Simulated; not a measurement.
# AgI: the cost of one run

Computed with an electronic-structure code (DFT PBEsol, scalar-relativistic, plane waves, PAW, unless a step's input says otherwise).

The COD entry's cell or inner coordinates are ideal or old and differ from later refinements, so a difference from it is no clean test against experiment.

1 further run of the same task is left out (set aside as unsound or not needed).

## (1) The system as given

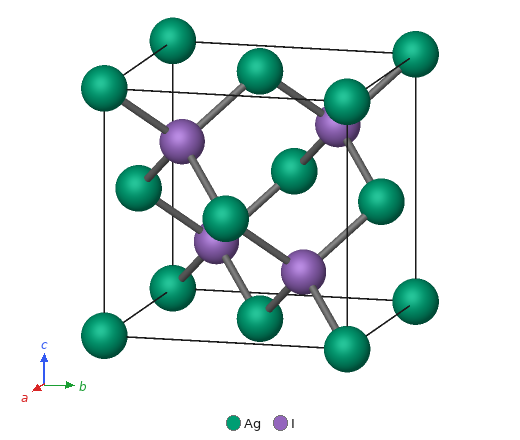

The starting structure, seen slightly off an axis (silver teal, iodine purple). Atoms on the faces are drawn again on the opposite ones. The cell drawn here is the conventional one.

Coordinates:

```
Ag I
1.0
     0.00000    3.23650    3.23650
     3.23650    0.00000    3.23650
     3.23650    3.23650    0.00000
Ag I
1 1
Cartesian
  0.0000 0.0000 0.0000
  4.8547 4.8547 4.8547
```

The structure comes from the Crystallography Open Database.

## (2) A change within the space group

The change: strain xx, yy, zz, yz, xz, xy = -0.6, -0.6, -0.6, +0.0, +0.0, +0.0 %.

The input, input.yaml:

```yaml
crystal:
  lattice:
    - [0.0, 3.21792249, 3.21792249]
    - [3.21792249, 0.0, 3.21792249]
    - [3.21792249, 3.21792249, 0.0]
  atoms:
    - { symbol: Ag, position: [0.0, 0.0, 0.0] }
    - { symbol: I, position: [0.75, 0.75, 0.75] }
basis:
  ecutwfc: 420
kpoints:
  mp_grid: { grid: [8, 8, 8] }
hamiltonian:
  xc: pbesol
scf:
  occupations: { method: gaussian, width: 0.02 }
output:
  forces: true
  stress: true
  eigenvalues: true
```

Launch:

```console
dft run input.yaml --threads 1 --pin off --max-ram 1331MiB --backend cpu --events-out ev --progress --plain --runs-dir out
```

What time and memory should one allow on 1 thread of an x86-64 CPU, shared host?

About 8.4 s, with a peak of 0.38 GiB.
